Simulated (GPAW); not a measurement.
# Monolayer T-MgBr2: surface electronic structure, part 2 of 3

Aim: the bands that angle-resolved photoemission would see on monolayer T-MgBr2, and the vacuum level.

GPAW 26.7.0; DFT, PBEsol, PAW datasets of GPAW, plane waves, scalar-relativistic.

So far, gap on the k-mesh (eV): step 2 (relaxing the atoms) 4.83.

## Step 3: Layer-resolved bands, DOS and potential

The main run: bands along the zone's path, the DOS and the planar potential.

File run.py:

```python
import json
import numpy as np
from ase import Atoms
from ase.parallel import paropen
from gpaw import GPAW, PW, FermiDirac, Mixer, MixerDif, setup_paths

setup_paths.insert(0, '.')
atoms = Atoms(['Br', 'Mg', 'Br'],
              cell=[[3.797357, -1.2e-05, 0.0], [-1.898689, 3.288601, 0.0], [0.0, 0.0, 18.13]],
              scaled_positions=[[0.333333, 0.666666, 0.583562], [-0.0, -0.0, 0.5], [0.666667, 0.333334, 0.416438]],
              pbc=(True, True, True))
params = dict(mode=PW(420),
              xc='PBEsol',
              kpts={'size': (12, 12, 1), 'gamma': True},
              occupations=FermiDirac(0.02),
              nbands=-8,
              maxiter=200,
              txt='gs.txt',
              mixer=Mixer(0.05, 8, 80))
atoms.calc = calc = GPAW(**params)
atoms.get_potential_energy()
ef = calc.get_fermi_level()
nk, ns = len(calc.get_ibz_k_points()), calc.get_number_of_spins()
out = dict(free=atoms.get_potential_energy(force_consistent=True), ef=ef, nel=calc.get_number_of_electrons(), cell=atoms.cell[:], frac=atoms.get_scaled_positions(wrap=False),
           eig=[[calc.get_eigenvalues(k, s) for k in range(nk)] for s in range(ns)], forces=atoms.get_forces(apply_constraint=False))
out['v'] = calc.get_electrostatic_potential().mean(axis=(0, 1))
out['site_potential'] = calc.get_atomic_electrostatic_potentials()
dos = calc.dos(shift_fermi_level=False)
e = ef + np.arange(-30, 12, 0.05)
out['e'], out['dos'] = e - ef, dos.raw_dos(e, width=0.12)
kpts = [[0.333333, 0.333333, 0.0], [0.316667, 0.316667, 0.0], [0.3, 0.3, 0.0], [0.283333, 0.283333, 0.0], ..., [0.35, 0.3, 0.0]]  # list cut here
bands = calc.fixed_density(kpts=kpts, symmetry='off', txt='bands.txt', convergence={'bands': -2})
out['band_e'] = [[bands.get_eigenvalues(k, s) for k in range(len(kpts))] for s in range(ns)]
bands.write('bands.gpw', mode='all')
with paropen('out.json', 'w') as f:
    json.dump(out, f, default=lambda a: a.tolist())
```

Run with:

```sh
$ gpaw-setup -f PBEsol Br > setup.log
$ gpaw-setup -f PBEsol Mg > setup.log
$ OMP_NUM_THREADS=1 mpirun -n 4 gpaw python run.py > run.log
```

Numbers of over 12 decimals in the logs are rounded to 6 here.

Log:

```text
__  _  _
 | _ |_)|_||  |
 |__||  | ||/\| - 26.7.0

units:  Angstrom and eV
cores:  4
OpenMP: True

Versions:

Paths:

Git-hashes:

OMP_NUM_THREADS: 1

Environment variables:
  GPAW_CPUPY:          False
  GPAW_DEBUG:          False
  GPAW_MPI_BACKEND:    cgpaw
  GPAW_MPI_OPTIONS:    None
  GPAW_NO_C_EXTENSION: False
  GPAW_NO_GPU_MPI:     False
  GPAW_TRACE:          False
  GPAW_USE_GPUS:       False

Input parameters:
  mode=PW(ecut=420.0),
  kpts=MonkhorstPack(size=(12, 12, 1), gamma=True),
  maxiter=200,
  mixer=Pulay(name='pulay', nmaxold=8, beta=0.05, weight=80, sigma=0.015, g_ss=None),
  nbands=-8,
  occupations=Occupations(name='fermi-dirac', width=0.02, fixmagmom=False),
  xc=XC(name='PBEsol')

Diagonalizing LCAO Hamiltonian
Converting LCAO to pw mode

        Br

       Mg
            Br

Atoms  # Å, Bohr magnetons
|   | symbol |         x |        y |         z |    initial magnetic moments |
|---|--------|-----------|----------|-----------|-----------------------------|
| 0 |     Br | -0.000007 | 2.192394 | 10.579979 | ( 0.0000,  0.0000,  0.0000) |
| 1 |     Mg |  0.000000 | 0.000000 |  9.065000 | ( 0.0000,  0.0000,  0.0000) |
| 2 |     Br |  1.898675 | 1.096195 |  7.550021 | ( 0.0000,  0.0000,  0.0000) |

Unit cell  # Å
| periodic |         x |         y |         z |   lengths |     angles |
|----------|-----------|-----------|-----------|-----------|------------|
|      yes |  3.797357 | -0.000012 |  0.000000 |  3.797357 |  90.000000 |
|      yes | -1.898689 |  3.288601 |  0.000000 |  3.797357 |  90.000000 |
|      yes |  0.000000 |  0.000000 | 18.130000 | 18.130000 | 120.000368 |

Number of symmetries: 2
Symmetry operations  # r_c * U_cc + t_c -> r_c
|   | kind |            matrix            |
|---|------|------------------------------|
| 0 |  E   |  1, 0, 0,  0, 1, 0,  0, 0, 1 |
| 1 |  i   | -1, 0, 0,  0,-1, 0,  0, 0,-1 |

BZ-sampling:
  Number of BZ points: 144
  Number of IBZ points: 74

  Monkhorst-Pack size: [12, 12, 1]
  Monkhorst-Pack shift: [0.041667, 0.041667, 0.0]

K-points  # in reciprocal-cell coordinates
|     |                                coordinates |     weight |
|-----|--------------------------------------------|------------|
|   0 | ( -0.00000000,  -0.00000000,   0.00000000) | 0.00694444 |
|   1 | ( -0.00000000,   0.08333333,   0.00000000) | 0.01388889 |
|   2 | ( -0.00000000,   0.16666667,   0.00000000) | 0.01388889 |
|   3 | ( -0.00000000,   0.25000000,   0.00000000) | 0.01388889 |
|   4 | ( -0.00000000,   0.33333333,   0.00000000) | 0.01388889 |
|   5 | ( -0.00000000,   0.41666667,   0.00000000) | 0.01388889 |
|   6 | ( -0.00000000,   0.50000000,   0.00000000) | 0.00694444 |
|   7 | (  0.08333333,  -0.41666667,   0.00000000) | 0.01388889 |
|   8 | (  0.08333333,  -0.33333333,   0.00000000) | 0.01388889 |
|   9 | (  0.08333333,  -0.25000000,   0.00000000) | 0.01388889 |
| ... |                                            |            |
|  73 | (  0.50000000,   0.50000000,   0.00000000) | 0.00694444 |

Plane wave coefficients: 4461
Cutoff: 420.0 eV

Spin-components: 1 (collinear spins)
Bands:           20
Projectors:      15
Spin-degeneracy: 2
Datatype:        complex128

  Storage: CPU
  Wave functions: 104_594_560 bytes (26_148_640 per core)
  Projectors: 115_054_016 bytes (28_763_504 per core)

Parallelization:
  kpt:    4
  domain: 1
  band:   1

Density:
  Valence electrons: 24.0
  Components: 1
  Grid points: [18 18 90]
  Charge: 0.0  # |e|

Potential:
  Grid points: [18 18 90]

species:
  Br:
    name:    Bromine
    Z:       35.0
    valence: 7
    core:    28
    charge:  0.0  # [|e|]
    compensation charges:
      type: gauss
      rc: 0.35  # [Å]
      lmax: 2
    cutoffs:
      filter: 1.98  # [Å]
      core: 2.38  # [Å]
    projectors
    | kind |    occ | energy [eV] | rcut [Å] |
    |------|--------|-------------|----------|
    |   4s |  2.000 |     -20.120 |    1.111 |
    |   4p |  5.000 |      -7.856 |    1.111 |
    |    s |        |       7.091 |    1.111 |
    |    p |        |      19.355 |    1.111 |
    |    d |        |       0.000 |    1.111 |

    Using partial waves for Br as LCAO basis

  Mg:
    name:    Magnesium
    Z:       12.0
    valence: 10
    core:    2
    charge:  0.0  # [|e|]
    compensation charges:
      type: gauss
      rc: 0.33  # [Å]
      lmax: 2
    cutoffs:
      filter: 1.86  # [Å]
      core: 0.54  # [Å]
    projectors
    | kind |    occ | energy [eV] | rcut [Å] |
    |------|--------|-------------|----------|
    |   2s |  2.000 |     -79.588 |    1.090 |
    |   3s |  2.000 |      -4.679 |    1.090 |
    |   2p |  6.000 |     -46.550 |    1.085 |
    |   3p |  0.000 |      -1.306 |    1.085 |
    |    d |        |       0.000 |    1.037 |

    Using partial waves for Mg as LCAO basis

Reference energy: -147148.398459  # eV

eigensolver:
  PPCG
  Converge bands: occupied
  niter=2

density mixing:
  Pulay-Mixer
  Linear mixing parameters: 0.05
  Old densities: 8
  Fourier metric: weight=80, sigma=0.015

occupation numbers:
  Fermi-Dirac:
    width: 0.0200  # eV

poisson solver:
  ecut: 3360.0  # eV

xc functional:
  name: PBEsol with 2 nearest neighbor stencil

Initialization done in: 1.210 s

convergence criteria:
- Maximum [total energy] change in last 3 cyles: 0.0005 eV / valence electron
- Maximum integral of absolute [dens]ity change: 0.0001 electrons / valence electron
- Maximum integral of absolute [eigenst]ate change: 4e-08 eV^2 / valence electron
maximum number of iterations: 200

SCF iterations
|iter     |     time |      energy | eigst |  dens |
|---------|----------|-------------|-------|-------|
|iter:   1|       0s |  -10.108602 | -0.38 |       |
|iter:   2|       3s |  -10.084654 | -1.86 | -1.34 |
|iter:   3|       6s |   -9.963407 | -1.88 | -1.38 |
|iter:   4|       9s |   -9.963101 | -2.64 | -1.71 |
|iter:   5|      11s |   -9.963976c| -2.58 | -1.80 |
|iter:   6|      14s |   -9.963837c| -3.16 | -2.23 |
|iter:   7|      17s |   -9.962757c| -3.82 | -2.57 |
|iter:   8|      20s |   -9.962753c| -4.52 | -3.19 |
|iter:   9|      23s |   -9.962752c| -4.93 | -3.45 |
|iter:  10|      25s |   -9.962754c| -5.37 | -3.93 |
|iter:  11|      28s |   -9.962753c| -5.71 | -3.99 |
|iter:  12|      31s |   -9.962753c| -6.14 | -4.87c|
|iter:  13|      34s |   -9.962753c| -6.50 | -5.25c|
|iter:  14|      37s |   -9.962753c| -6.90 | -5.76c|
|iter:  15|      39s |   -9.962753c| -7.28 | -5.78c|
|iter:  16|      41s |   -9.962753c| -7.66c| -6.16c|

Converged in 16 steps
SCF loop duration: 43.427 s (2.714 s/step)
Energy contributions relative to reference atoms: (reference = -147148.398459)

Energy contributions:
  Kinetic:          12.860237
  Coulomb:         -11.815701
  Zero:             -0.115904
  External:          0.000000
  Xc:              -10.891385
  Entropy:          -0.000000
  Spinorbit:         0.000000
  ----------------------------
  Free energy:      -9.962753
  Extrapolated:     -9.962753

dipole moment: (-2.724802, -4.719495, -0.000027)  # |e|*Ang

Fermi level: -1.905
Eigenvalues  # (at kpt = [-0.000, -0.000, 0.000])
| band index |      eig [eV] | occ [0-2] |
|------------|---------------|-----------|
|          0 |       -78.297 |     2.000 |
|        ... |               |           |
|          4 |       -18.084 |     2.000 |
|          5 |       -17.561 |     2.000 |
|          6 |        -7.382 |     2.000 |
|          7 |        -4.981 |     2.000 |
|          8 |        -4.710 |     2.000 |
|          9 |        -4.710 |     2.000 |
|         10 |        -4.387 |     2.000 |
|         11 |        -4.387 |     2.000 |
|         12 |         0.447 |     0.000 |
|         13 |         1.575 |     0.000 |
|         14 |         2.701 |     0.000 |
|         15 |         2.759 |     0.000 |
|         16 |         3.743 |     0.000 |
|         17 |         4.602 |     0.000 |
|         18 |         4.602 |     0.000 |
|         19 |         4.840 |     0.000 |

Gap: 4.834 eV
Transition (v -> c):
  (s=0, k=0, n=11, [-0.00, -0.00, 0.00]) -> (s=0, k=0, n=12, [-0.00, -0.00, 0.00])
No difference between direct/indirect transitions

Forces  # eV/Ang
|        x |        y |        z |
|----------|----------|----------|
|  0.00000 |  0.00001 | -0.01762 |  # Br   0
|  0.00000 |  0.00000 |  0.00000 |  # Mg   1
| -0.00000 | -0.00001 |  0.01762 |  # Br   2

Force computation time: 0.180  # s
```

The job ended after 75 s (4 MPI ranks of Arm Neoverse V1, shared host; 5 min of CPU time).

This step gave:

* free energy: -9.963 eV
* Fermi energy: -1.905 eV

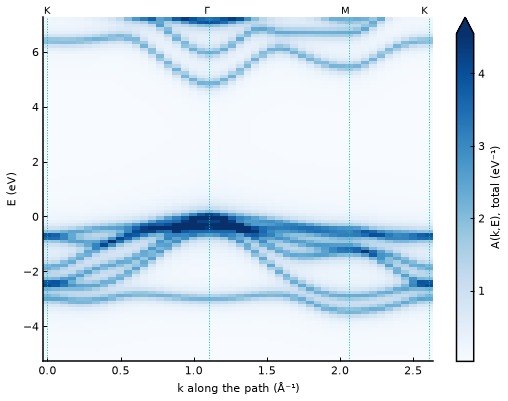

A(k,E), total over k along the path and E. Zero: valence-band maximum.

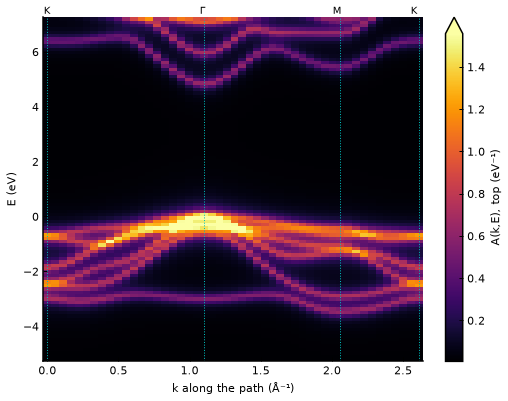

A(k,E), top over k along the path and E. Zero: valence-band maximum.

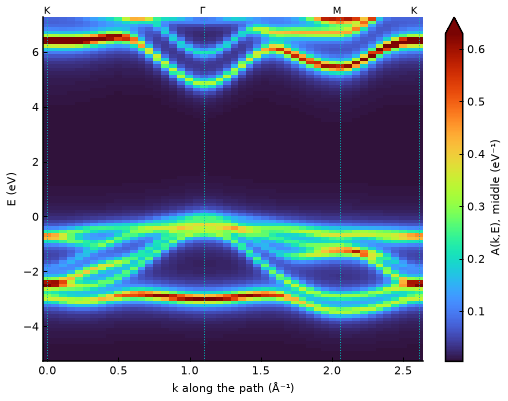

A(k,E), middle over k along the path and E. Zero: valence-band maximum.

Peaks of A(k,E) at the labelled points: for each region the eleven nearest the zero at most, each over 6 % of that point's highest, and the highest may be left out; weight and spread sum the levels within three half widths or 0.3 eV, so near peaks share levels. Peaks of the spectral function, the first 40 of 56 rows:

```tsv
point	weight on	E (eV)	A (1/eV)	weight near the peak	rms spread of levels (eV)
K	total	-2.98	2.506	1	0
K	total	-2.46	4.56	2	0
K	total	-1.86	2.466	1	0
K	total	-0.72	4.322	2	0
K	total	6.4	2.157	1	0
K	top	-2.98	0.725	0.287	0
K	top	-2.46	1.353	0.59	0
K	top	-1.84	0.881	0.367	0
K	top	-0.72	1.362	0.63	0
K	top	6.4	0.482	0.223	0
K	middle	-2.98	0.359	0.143	0
K	middle	-2.46	0.713	0.321	0
K	middle	-1.86	0.119	0.031	0
K	middle	-0.72	0.516	0.239	0
K	middle	6.4	0.826	0.384	0
Γ	total	-3	2.156	1	0
Γ	total	-0.32	5.51	5	0.225
Γ	total	-0.02	5.158	4	0.161
Γ	total	4.84	2.186	1	0
Γ	total	5.96	2.246	1	0
Γ	total	7.12	4.185	2	0.029
Γ	top	-3	0.552	0.255	0
Γ	top	-0.32	1.886	1.71	0.221
Γ	top	-0.02	1.852	1.417	0.161
Γ	top	4.84	0.633	0.289	0
Γ	top	5.96	0.697	0.313	0
Γ	top	7.12	1.072	0.511	0.028
Γ	middle	-3	0.634	0.298	0
Γ	middle	-0.56	0.332	0.256	0.135
Γ	middle	-0.34	0.393	0.343	0.225
Γ	middle	-0.02	0.259	0.229	0.157
Γ	middle	4.84	0.326	0.152	0
Γ	middle	5.96	0.214	0.097	0
Γ	middle	7.12	0.114	0.052	0.026
M	total	-3.46	2.296	1	0
M	total	-2.9	2.317	1	0
M	total	-1.18	3.498	2	0.085
M	total	-0.64	3.207	2	0.106
M	total	-0.5	3.1	2	0.106
M	total	5.44	2.173	1	0
```

From the valence-band maximum. Table of planar mean, electrostatic potential by z:

```tsv
z (Å)	planar mean, electrostatic potential (eV)
0	7.32
2	7.32
4	7.32
6	7.00
8	-4.15
10	-2.20
12	6.84
14	7.32
16	7.32
18	7.32
```

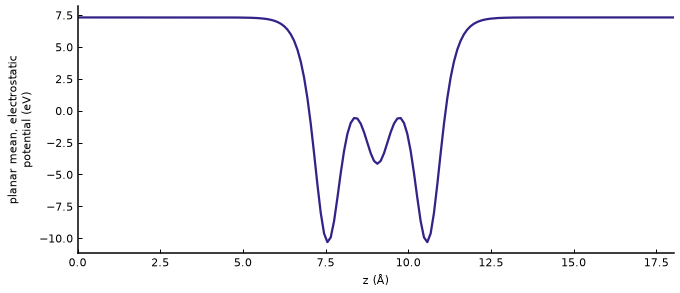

Planar mean, electrostatic potential, plotted against z.

The DOS has structure finer than the step of the table below, so its rows give means over 1 eV, whole bins alone (the curve runs from -15.0 to 7.93 eV). Peaks (eV: height): -13.0: 9.54, -2.9: 4.96, -1.4: 4.76, -0.5: 9.30, 6.2: 2.81, 6.9: 2.90, 7.4: 5.57.

DOS against E, zero at the valence-band maximum; means over each step:

```tsv
E (eV)	DOS (states/eV/cell)
-14	0.328
-13	3.67
-12	1.5e-5
-11	0
-10	0
-9	0
-8	0
-7	0
-6	0
-5	0
-4	0.0444
-3	2.94
-2	1.92
-1	4.92
0	2.18
1	0
2	0
3	0
4	0
5	0.185
6	1.81
7	2.77
```

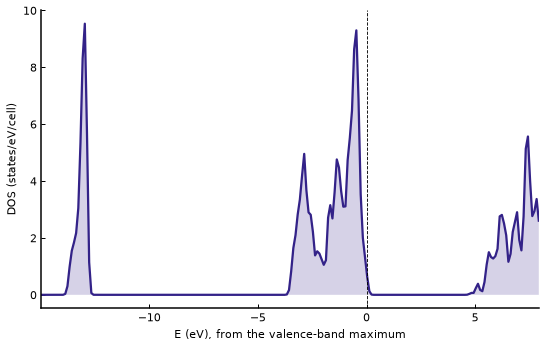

DOS, plotted against E.

Electrostatic potential energy averaged over the atom's compensation charge by atom:

```tsv
atom	electrostatic potential energy averaged over the atom's compensation charge (eV)
Br1	-118
Mg2	-59
Br3	-118
```

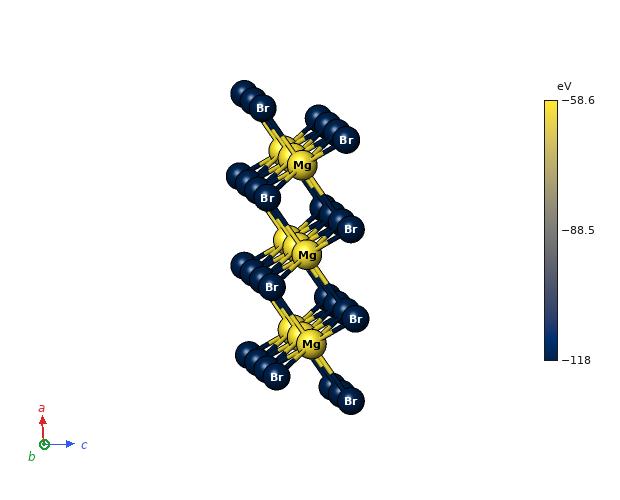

Atoms coloured by electrostatic potential energy averaged over the atom's compensation charge. 2×2×1 cells are drawn. Some periodic images of atoms are drawn too.

States with weight above 0.08 nearest the zero at K of the zone, within the window kept, -3.5 to 7.3 eV (levels that the program groups as degenerate share a row):

```tsv
E (eV)	weight, total	weight, top	weight, middle
-2.98	1.00	0.29	0.14
-2.46	2.00	0.59	0.32
-1.84	1.00	0.37	0.03
-0.72	2.00	0.63	0.24
6.39	1.00	0.22	0.38
```

States with weight above 0.08 nearest the zero at Γ of the zone, within the window kept, -3.5 to 7.3 eV (levels that the program groups as degenerate share a row):

```tsv
E (eV)	weight, total	weight, top	weight, middle
-3.00	1.00	0.26	0.30
-0.59	1.00	0.29	0.11
-0.32	2.00	0.69	0.14
0.00	2.00	0.73	0.09
4.83	1.00	0.29	0.15
5.96	1.00	0.31	0.10
7.09	1.00	0.18	0.01
7.15	1.00	0.33	0.04
```

States with weight above 0.08 nearest the zero at M of the zone, within the window kept, -3.5 to 7.3 eV (levels that the program groups as degenerate share a row):

```tsv
E (eV)	weight, total	weight, top	weight, middle
-3.46	1.00	0.29	0.15
-2.90	1.00	0.31	0.13
-1.29	1.00	0.30	0.16
-1.12	1.00	0.32	0.10
-0.67	1.00	0.29	0.14
-0.46	1.00	0.37	0.03
5.44	1.00	0.23	0.28
6.68	1.00	0.28	0.18
7.17	1.00	0.27	0.26
```

The largest force component on a free atom is 0.018 eV/Å, so the atoms are at rest for these settings too.

(Part 2 of 3 ends here.)

[Logs are printed without paths, hosts, clocks, repeated set-up lines and the standing remarks that a program may print on its own settings, such as how far it seeks lower states.]

[Hosts, paths, dates, database ids (printed as entryN), source tags and the programs' standing remarks are cut or masked in the printed files.]

[Maps of the electrostatic potential energy from the unnamed code leave out the sawtooth potential of an applied field or a dipole correction, so their vacuum need not be flat; work functions include it.]
